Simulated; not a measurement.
## Run report: SiH5OF, geometry relaxation (part 1 of 2)

SiH5OF, SMILES F.[SiH3]O, computed with RKS PBE0-D4/def2-TZVP.

Figures and captions count atoms from 1; the log counts them from 0 in places.

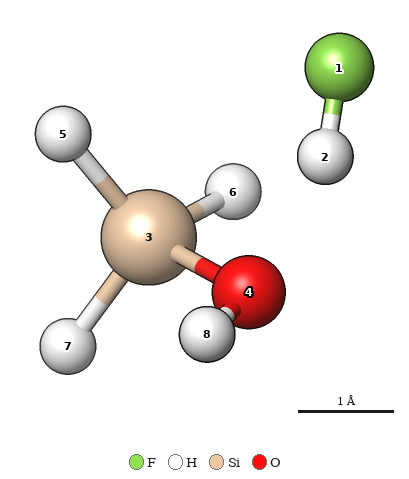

*The starting structure (ball-and-stick view, seen at a tilt; atoms are numbered from 1 in the order of the input).*

Bond lengths as drawn: F–H 0.96 Å, H–O 0.97 Å, H–Si 1.49 to 1.51 Å and O–Si 1.71 Å.

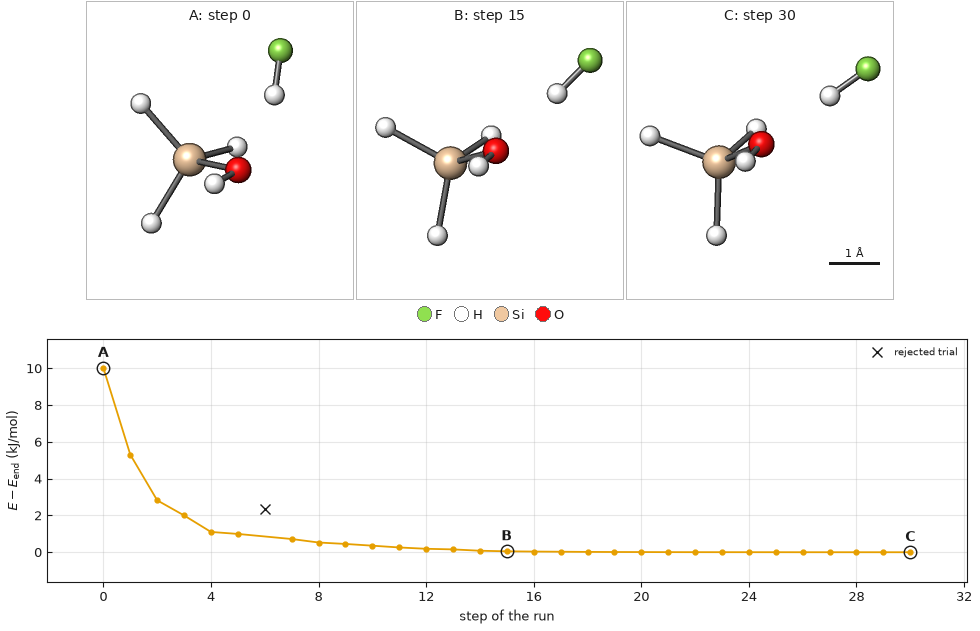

*Frames of the relaxation (ball-and-stick view, seen at a tilt) above the curves, on which the letters mark them (the first geometry is step 0 here and step 1 in the log).*

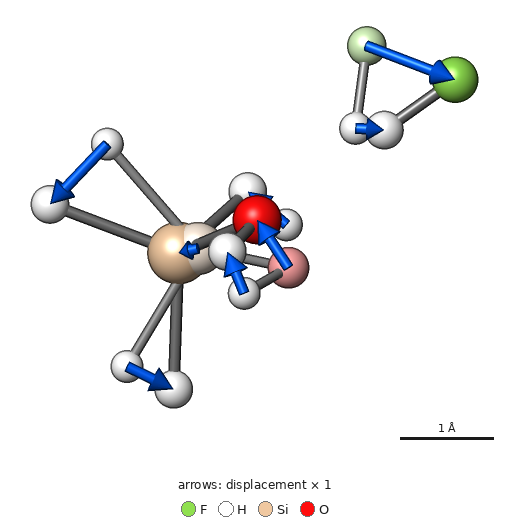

*Start (faint) and end (solid) with the displacements as blue arrows, at true length (ball-and-stick view, seen at a tilt). The two geometries are laid on each other by the best rigid fit.*

The largest move after the best rigid fit is that of F1, 1.10 Å. By element the largest moves are F 1.10 Å, H 0.91 Å, O 0.62 Å, Si 0.23 Å. Among the contacts that change: Si3–O4 1.714 → 1.666 Å, Si3–H7 1.505 → 1.485 Å, F1–H2 0.956 → 0.939 Å, Si3–H5 1.501 → 1.485 Å. Among the angles that change: Si3–O4–H8 115.1° → 118.5°. Over 30 geometry steps the energy falls by 10.0 kJ/mol. The largest force component goes from 0.67 to 0.0042 eV/Å. The line search rejected the trial step at point 6 (counted from 0) and went back. (Atoms are counted from 1 in the order of the input.)

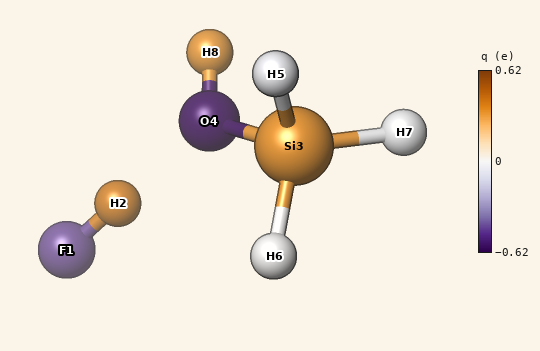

*Mulliken charges, as the colour of each atom (ball-and-stick view, seen at a tilt; atoms are numbered from 1 in the order of the input; Mulliken charges depend strongly on the basis).*

By element: F −0.46, H −0.03 to +0.42, Si +0.33 and O −0.59 e.

The input and output of the run follow.

## The input
```yaml
crystal:
  periodic: [false, false, false]
  atoms:
    - {symbol: F, position_ang: [-0.436863, 0.733436, -2.117688]}
    - {symbol: H, position_ang: [-0.081585, -0.046590, -1.694330]}
    - {symbol: Si, position_ang: [-0.169004, 0.150043, 0.852903]}
    - {symbol: O, position_ang: [0.373001, -0.935730, -0.357293]}
    - {symbol: H, position_ang: [0.527224, 1.476382, 0.760703]}
    - {symbol: H, position_ang: [-1.640667, 0.277248, 0.642748]}
    - {symbol: H, position_ang: [0.120341, -0.454692, 2.200537]}
    - {symbol: H, position_ang: [1.307553, -1.200097, -0.287580]}
basis:
  gaussian: {orbitals: def2-TZVP}
hamiltonian: {xc: pbe0, dispersion: d4}
relax: {f_tol: 0.005, max_steps: 200}
```

Launched with:
```bash
dft run in.yaml --threads 4 --pin off --events-out ev --progress --plain --max-ram 9574MiB
```

## Output
```
Functional definition: PBE0
  name "PBE0"
  cite "Adamo & Barone, J. Chem. Phys. 110, 6158 (1999) doi:10.1063/1.478522"
  cite "Perdew, Burke & Ernzerhof, Phys. Rev. Lett. 77, 3865 (1996) doi:10.1103/PhysRevLett.77.3865"
  parent pbe
  parameter a = 0.25
  parameter kappa = 0.804
  parameter beta = 0.06672455060314922
  exchange = (1 - a)*pbe_x(kappa = kappa, mu = beta*pi^2/3) + a*exact_x
  correlation = pbe_c(beta = beta)
795 factors; their error is unknown
mean field evaluation 1: about -12713.8014 eV, gradient 5.5e1 eV
mean field evaluation 2: about -12707.4533 eV, gradient 8.2e1 eV
mean field evaluation 4: about -12718.2223 eV, gradient 4.1e0 eV
mean field evaluation 8: about -12718.2931 eV, gradient 2.7e-2 eV
mean field -12718.29306156 eV, -467.3886492438 hartree, gradient 3.5e-5 eV, S^2 0.000000; 0 other end points of the search recorded, 0 dependent functions left out
the calculation of the forces begins
reference -12718.29308777 eV, -467.3886502070 hartree; 18, 18 occupied and 111, 111 virtual orbitals, 795 factors
relax step   1: F+E_penalty+E_count = -12718.37383330 eV  Δ(F+E_penalty+E_count) = +0.000e0 eV  max|allowed force component| = 6.689e-1 eV/Å  Δτ_max = 0.0000 Å  (23 SCF iters, accepted)
these checks for a lower state are left out or cut short: starts, cluster_reference, orbital_swaps, neighbouring_geometries, increment
795 factors; their error is unknown
mean field evaluation 16: about -12718.2946 eV, gradient 1.2e-1 eV
mean field -12718.34326013 eV, -467.3904940073 hartree, gradient 9.6e-6 eV, S^2 0.000000; 0 other end points of the search recorded, 0 dependent functions left out
[... from here on the field's lines of each further geometry are left out, up to the last ...]
relax step   2: F+E_penalty+E_count = -12718.42268121 eV  Δ(F+E_penalty+E_count) = -4.885e-2 eV  max|allowed force component| = 6.291e-1 eV/Å  Δτ_max = 0.1694 Å  (29 SCF iters, accepted)
relax step   3: F+E_penalty+E_count = -12718.44842932 eV  Δ(F+E_penalty+E_count) = -2.575e-2 eV  max|allowed force component| = 4.288e-1 eV/Å  Δτ_max = 0.1418 Å  (29 SCF iters, accepted)
relax step   4: F+E_penalty+E_count = -12718.45695009 eV  Δ(F+E_penalty+E_count) = -8.521e-3 eV  max|allowed force component| = 3.028e-1 eV/Å  Δτ_max = 0.1314 Å  (29 SCF iters, accepted)
relax step   5: F+E_penalty+E_count = -12718.46625640 eV  Δ(F+E_penalty+E_count) = -9.306e-3 eV  max|allowed force component| = 1.023e-1 eV/Å  Δτ_max = 0.0651 Å  (29 SCF iters, accepted)
relax step   6: F+E_penalty+E_count = -12718.46737509 eV  Δ(F+E_penalty+E_count) = -1.119e-3 eV  max|allowed force component| = 5.492e-2 eV/Å  Δτ_max = 0.0161 Å  (30 SCF iters, accepted)
relax step   7: F+E_penalty+E_count = -12718.45348922 eV  Δ(F+E_penalty+E_count) = +1.389e-2 eV  max|allowed force component| = 3.713e-1 eV/Å  Δτ_max = 0.1479 Å  (28 SCF iters, rejected (line search))
relax step   8: F+E_penalty+E_count = -12718.47024271 eV  Δ(F+E_penalty+E_count) = -2.868e-3 eV  max|allowed force component| = 3.562e-2 eV/Å  Δτ_max = 0.0739 Å  (29 SCF iters, accepted)
relax step   9: F+E_penalty+E_count = -12718.47220749 eV  Δ(F+E_penalty+E_count) = -1.965e-3 eV  max|allowed force component| = 1.678e-1 eV/Å  Δτ_max = 0.0953 Å  (29 SCF iters, accepted)
relax step  10: F+E_penalty+E_count = -12718.47301818 eV  Δ(F+E_penalty+E_count) = -8.107e-4 eV  max|allowed force component| = 1.828e-1 eV/Å  Δτ_max = 0.0527 Å  (29 SCF iters, accepted)
relax step  11: F+E_penalty+E_count = -12718.47399681 eV  Δ(F+E_penalty+E_count) = -9.786e-4 eV  max|allowed force component| = 1.208e-1 eV/Å  Δτ_max = 0.0467 Å  (29 SCF iters, accepted)
relax step  12: F+E_penalty+E_count = -12718.47500327 eV  Δ(F+E_penalty+E_count) = -1.006e-3 eV  max|allowed force component| = 8.832e-2 eV/Å  Δτ_max = 0.0561 Å  (28 SCF iters, accepted)
relax step  13: F+E_penalty+E_count = -12718.47575082 eV  Δ(F+E_penalty+E_count) = -7.475e-4 eV  max|allowed force component| = 8.845e-2 eV/Å  Δτ_max = 0.0817 Å  (29 SCF iters, accepted)
relax step  14: F+E_penalty+E_count = -12718.47609010 eV  Δ(F+E_penalty+E_count) = -3.393e-4 eV  max|allowed force component| = 7.932e-2 eV/Å  Δτ_max = 0.0228 Å  (29 SCF iters, accepted)
relax step  15: F+E_penalty+E_count = -12718.47684919 eV  Δ(F+E_penalty+E_count) = -7.591e-4 eV  max|allowed force component| = 7.831e-2 eV/Å  Δτ_max = 0.0554 Å  (28 SCF iters, accepted)
relax step  16: F+E_penalty+E_count = -12718.47717362 eV  Δ(F+E_penalty+E_count) = -3.244e-4 eV  max|allowed force component| = 2.319e-2 eV/Å  Δτ_max = 0.0433 Å  (27 SCF iters, accepted)
relax step  17: F+E_penalty+E_count = -12718.47731488 eV  Δ(F+E_penalty+E_count) = -1.413e-4 eV  max|allowed force component| = 2.363e-2 eV/Å  Δτ_max = 0.0266 Å  (30 SCF iters, accepted)
relax step  18: F+E_penalty+E_count = -12718.47741158 eV  Δ(F+E_penalty+E_count) = -9.670e-5 eV  max|allowed force component| = 1.441e-2 eV/Å  Δτ_max = 0.0172 Å  (28 SCF iters, accepted)
relax step  19: F+E_penalty+E_count = -12718.47750449 eV  Δ(F+E_penalty+E_count) = -9.291e-5 eV  max|allowed force component| = 2.268e-2 eV/Å  Δτ_max = 0.0277 Å  (30 SCF iters, accepted)
relax step  20: F+E_penalty+E_count = -12718.47756912 eV  Δ(F+E_penalty+E_count) = -6.463e-5 eV  max|allowed force component| = 4.488e-2 eV/Å  Δτ_max = 0.0443 Å  (28 SCF iters, accepted)
relax step  21: F+E_penalty+E_count = -12718.47759430 eV  Δ(F+E_penalty+E_count) = -2.517e-5 eV  max|allowed force component| = 2.954e-2 eV/Å  Δτ_max = 0.0027 Å  (29 SCF iters, accepted)
relax step  22: F+E_penalty+E_count = -12718.47763627 eV  Δ(F+E_penalty+E_count) = -4.197e-5 eV  max|allowed force component| = 1.517e-2 eV/Å  Δτ_max = 0.0200 Å  (29 SCF iters, accepted)
relax step  23: F+E_penalty+E_count = -12718.47765403 eV  Δ(F+E_penalty+E_count) = -1.776e-5 eV  max|allowed force component| = 1.631e-2 eV/Å  Δτ_max = 0.0187 Å  (29 SCF iters, accepted)
relax step  24: F+E_penalty+E_count = -12718.47766095 eV  Δ(F+E_penalty+E_count) = -6.926e-6 eV  max|allowed force component| = 1.426e-2 eV/Å  Δτ_max = 0.0228 Å  (28 SCF iters, accepted)
relax step  25: F+E_penalty+E_count = -12718.47766789 eV  Δ(F+E_penalty+E_count) = -6.939e-6 eV  max|allowed force component| = 1.305e-2 eV/Å  Δτ_max = 0.0013 Å  (20 SCF iters, accepted)
relax step  26: F+E_penalty+E_count = -12718.47767658 eV  Δ(F+E_penalty+E_count) = -8.684e-6 eV  max|allowed force component| = 7.361e-3 eV/Å  Δτ_max = 0.0044 Å  (29 SCF iters, accepted)
relax step  27: F+E_penalty+E_count = -12718.47768451 eV  Δ(F+E_penalty+E_count) = -7.928e-6 eV  max|allowed force component| = 4.167e-3 eV/Å  Δτ_max = 0.0123 Å  (28 SCF iters, accepted)
relax step  28: F+E_penalty+E_count = -12718.47768935 eV  Δ(F+E_penalty+E_count) = -4.849e-6 eV  max|allowed force component| = 7.367e-3 eV/Å  Δτ_max = 0.0178 Å  (28 SCF iters, accepted)
relax step  29: F+E_penalty+E_count = -12718.47769116 eV  Δ(F+E_penalty+E_count) = -1.805e-6 eV  max|allowed force component| = 4.237e-3 eV/Å  Δτ_max = 0.0003 Å  (17 SCF iters, accepted)
relax step  30: F+E_penalty+E_count = -12718.47769309 eV  Δ(F+E_penalty+E_count) = -1.930e-6 eV  max|allowed force component| = 3.734e-3 eV/Å  Δτ_max = 0.0052 Å  (30 SCF iters, accepted)
the calculation of the forces begins
reference -12718.40326305 eV, -467.3926990738 hartree; 18, 18 occupied and 111, 111 virtual orbitals, 795 factors
relax step  31: F+E_penalty+E_count = -12718.47769533 eV  Δ(F+E_penalty+E_count) = -2.240e-6 eV  max|allowed force component| = 4.152e-3 eV/Å  Δτ_max = 0.0086 Å  (30 SCF iters, accepted)
795 factors; their error is unknown
mean field evaluation 224: about -12707.8740 eV, gradient 8.2e1 eV
mean field -12718.40323677 eV, -467.3926981080 hartree, gradient 6.7e-5 eV, S^2 0.000000; 1 other end points of the search recorded, 0 dependent functions left out
the calculation of the forces begins
reference -12718.40326305 eV, -467.3926990737 hartree; 18, 18 occupied and 111, 111 virtual orbitals, 795 factors
Total energy: -12718.47772161 eV, -467.3954353753 hartree
Atom 0 at    -0.629774    -0.129743    -2.744149 Å, force     0.001840    -0.000217     0.003553 eV/Å
Atom 1 at    -0.215155    -0.193595    -1.904203 Å, force    -0.001640     0.000062    -0.003044 eV/Å
Atom 2 at    -0.124107     0.210535     1.057841 Å, force     0.001105    -0.002352    -0.004152 eV/Å
Atom 3 at     0.518025    -0.297386    -0.393376 Å, force    -0.002162     0.001457     0.001857 eV/Å
Atom 4 at     0.712275     1.289287     1.641749 Å, force    -0.000019    -0.000256     0.000175 eV/Å
Atom 5 at    -1.475634     0.705965     0.726569 Å, force     0.000018     0.000778     0.000120 eV/Å
Atom 6 at    -0.190106    -0.922587     2.014858 Å, force     0.000641     0.000235     0.000412 eV/Å
Atom 7 at     1.404476    -0.662476    -0.399288 Å, force     0.000217     0.000293     0.001080 eV/Å
Dipole moment:     0.452077    -0.084761     0.722055 e Å
```

## Trajectory as extended XYZ (Å, eV, eV/Å), 31 frames, from step=1 to step=31
```
8
Properties=species:S:1:pos:R:3:forces:R:3 step=1 energy=-12718.37383
F    -0.4369    0.7334   -2.1177    0.2247  -0.5345   0.1218
H    -0.0816   -0.0466   -1.6943   -0.2307   0.5570  -0.2276
Si   -0.1690    0.1500    0.8529    0.1468  -0.4062  -0.1769
O     0.3730   -0.9357   -0.3573    0.3884   0.4565   0.6675
H     0.5272    1.4764    0.7607   -0.1390  -0.3269  -0.0325
H    -1.6407    0.2772    0.6427    0.3201  -0.0286   0.0151
H     0.1203   -0.4547    2.2005   -0.0414   0.1112  -0.3208
H     1.3076   -1.2001   -0.2876   -0.6689   0.1715  -0.0466
8
Properties=species:S:1:pos:R:3:forces:R:3 step=2 energy=-12718.42268
F    -0.4212    0.6794   -2.2775    0.3015  -0.6291   0.3920
H    -0.0797   -0.0278   -1.7282   -0.2909   0.6027  -0.4174
Si   -0.1679    0.1456    0.9058    0.1588  -0.3461  -0.3860
O     0.3576   -0.8765   -0.3477    0.0225   0.3583   0.5061
H     0.5261    1.4560    0.8151   -0.0364  -0.0503   0.0339
H    -1.6249    0.2820    0.6933    0.0562   0.0054   0.0373
H     0.1367   -0.4893    2.2194   -0.0171   0.0248  -0.1039
H     1.2734   -1.1693   -0.2801   -0.1946   0.0344  -0.0620
8
Properties=species:S:1:pos:R:3:forces:R:3 step=3 energy=-12718.44843
F    -0.3882    0.6133   -2.3986    0.2021  -0.4288   0.3727
H    -0.0858   -0.0234   -1.7571   -0.1927   0.3992  -0.3910
Si   -0.1649    0.1457    0.9365    0.0253  -0.1113  -0.1700
O     0.3393   -0.8219   -0.3415   -0.0364   0.1427   0.1896
H     0.5257    1.4543    0.8807    0.0048   0.0461   0.0364
H    -1.6197    0.2926    0.7483   -0.0411   0.0248   0.0201
H     0.1489   -0.5257    2.2216    0.0113  -0.0258   0.0137
H     1.2446   -1.1348   -0.2899    0.0268  -0.0470  -0.0715
8
Properties=species:S:1:pos:R:3:forces:R:3 step=4 energy=-12718.45695
F    -0.3632    0.5390   -2.5040   -0.0654   0.1340  -0.2716
H    -0.0820   -0.0576   -1.8438    0.0305  -0.1099   0.3028
Si   -0.1665    0.1590    0.9761    0.1310  -0.1625  -0.1159
O     0.3335   -0.7620   -0.3324   -0.0207   0.0880   0.0135
H     0.5178    1.4731    0.9917    0.0227   0.0253  -0.0074
H    -1.6235    0.3310    0.8164   -0.0145  -0.0197  -0.0281
H     0.1551   -0.5733    2.2267   -0.0130   0.0028   0.0216
H     1.2288   -1.1093   -0.3306   -0.0706   0.0420   0.0852
8
Properties=species:S:1:pos:R:3:forces:R:3 step=5 energy=-12718.46626
F    -0.3653    0.4997   -2.5559    0.0382  -0.1023   0.0807
H    -0.1044   -0.0404   -1.8306   -0.0313   0.0846  -0.0567
Si   -0.1589    0.1571    0.9844    0.0105  -0.0059   0.0122
O     0.3389   -0.7349   -0.3369    0.0134   0.0172  -0.0372
H     0.5307    1.4707    1.0230    0.0056  -0.0119   0.0061
H    -1.6149    0.3365    0.8102    0.0050  -0.0060  -0.0033
H     0.1453   -0.5933    2.2300   -0.0030   0.0022  -0.0119
H     1.2284   -1.0953   -0.3243   -0.0384   0.0220   0.0101
8
Properties=species:S:1:pos:R:3:forces:R:3 step=6 energy=-12718.46738
F    -0.3592    0.4851   -2.5586    0.0076  -0.0549   0.0140
H    -0.1062   -0.0458   -1.8245   -0.0055   0.0542  -0.0206
Si   -0.1595    0.1597    0.9857    0.0078  -0.0067   0.0076
O     0.3374   -0.7222   -0.3426    0.0040  -0.0002  -0.0087
H     0.5327    1.4713    1.0333    0.0039  -0.0049   0.0091
H    -1.6153    0.3407    0.8128    0.0035  -0.0016  -0.0013
H     0.1453   -0.6019    2.2238   -0.0028   0.0010  -0.0036
H     1.2248   -1.0869   -0.3297   -0.0184   0.0131   0.0034
8
Properties=species:S:1:pos:R:3:forces:R:3 step=7 energy=-12718.45349 accepted=F
F    -0.3691    0.3814   -2.6637    0.0282   0.0108  -0.0365
H    -0.0932   -0.0298   -1.8657   -0.0695  -0.0070   0.0294
Si   -0.1459    0.1593    1.0347   -0.2771   0.1576  -0.2956
O     0.3149   -0.6417   -0.3563   -0.0648   0.0058   0.1839
H     0.5681    1.4555    1.1207   -0.0061   0.0294   0.0753
H    -1.5954    0.3402    0.8163   -0.0280   0.0994   0.1699
H     0.1338   -0.6400    2.2499    0.0460  -0.0944  -0.0062
H     1.1868   -1.0251   -0.3360    0.3713  -0.2015  -0.1203
```

Timing: a run of the PBE0-D4/def2-TZVP relaxation behind this (8 atoms in its input) took 56 s of wall time on 4 threads of Intel Xeon Platinum 8259CL. The host was shared with other jobs. The program was a development build.
